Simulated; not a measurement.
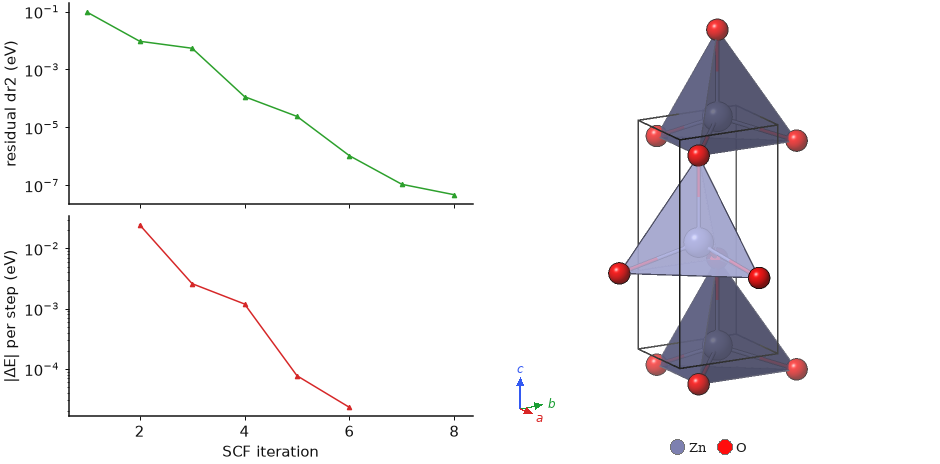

Beside the plot: the structure in its conventional cell.

The plot shows the SCF iterations of a calculation: density residual dr2, step-to-step change of the Harris–Foulkes energy. Energy differences below 3 × 10⁻⁶ eV aren't drawn. The starting density is a sum of atomic densities corrected by a trained network.

ZnO (4 atoms in the cell), run with an electronic-structure code.

```
crystal:
  lattice:
    - [3.235955485093, 2.886749777749e-11, 0.0]
    - [-1.617977742571, 2.802419655592, 0.0]
    - [0.0, 0.0, 5.2090602275]
  atoms:
    - { symbol: Zn, position: [0.3333333333333, 0.6666666666667, 0.001076304] }
    - { symbol: Zn, position: [0.6666666666667, 0.3333333333333, 0.501076304] }
    - { symbol: O, position: [0.3333333333333, 0.6666666666667, 0.381023696] }
    - { symbol: O, position: [0.6666666666667, 0.3333333333333, 0.881023696] }
basis:
  ecutwfc: 500
  ecutrho_ratio: 4
kpoints:
  mp_grid: { grid: [12, 11, 7] }
hamiltonian:
  xc: r2scan
scf:
  occupations: { method: gaussian, width: 0.05 }
  max_iter: 80
output:
  forces: true
  stress: true
```

Launched with:
```bash
dft run input.yaml --threads 4 --pin off --max-ram 7168MiB --backend cpu --events-out ev --progress --plain --runs-dir out
```

### Was self-consistency reached?

Converged, in 8 iterations. The residual falls at every step.

### What is the residual at the start and at the end?

It starts near 0.09 and ends near 5 × 10⁻⁸ eV.

### Is anything amiss with this input?

The input holds an odd setting (a mesh that breaks the symmetry). The SCF closed; whether the result suffers can't be told from this run alone.

Time and hardware: the run behind this (4 atoms in its input) took 16 s (wall time) on 4 threads of Arm Neoverse V2, with a peak memory of 0.69 GiB. The host was shared with other jobs. The program was a development build.
